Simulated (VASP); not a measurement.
# Counting the atoms in a cell of Ce

Ce (space group Fm3̄m, No. 225); a = 4.655 Å. Cell and atoms were relaxed with r²SCAN in VASP.

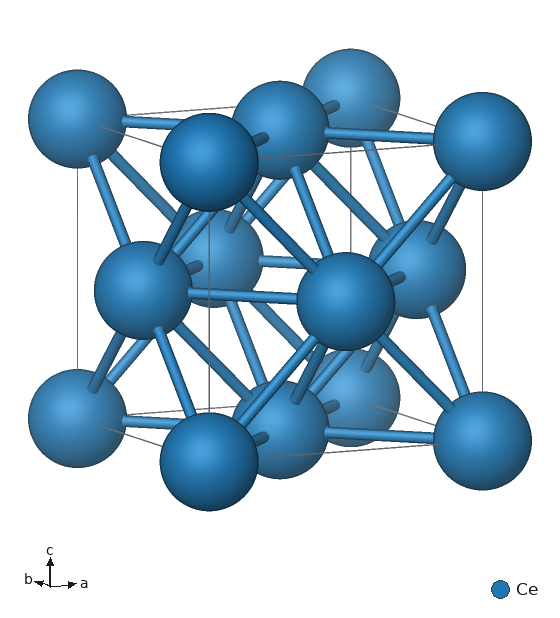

The picture shows more atoms than one cell owns: a corner is shared by eight cells, an edge by four and a face by two. That gives:

| element | place | drawn | share of each | atoms |
| --- | --- | --- | --- | --- |
| Ce | at a corner | 8 | 1/8 | 1 |
| Ce | on a face | 6 | 1/2 | 3 |

So the cell holds 4 Ce.

Its volume is 100.89 Å³ and the atoms in it weigh 560.46 u, so the density is 560.46 × 1.6605 / 100.89 = 9.23 g/cm³.

Measured cost: 13 min on 4 MPI ranks of Intel Xeon Platinum 8259CL at 2.50GHz (Skylake/Cascade Lake), shared host (VASP, cell relaxation, r2SCAN, spin-polarised, Ce, 1 atom, k-mesh 16×16×16, cutoff 520 eV).
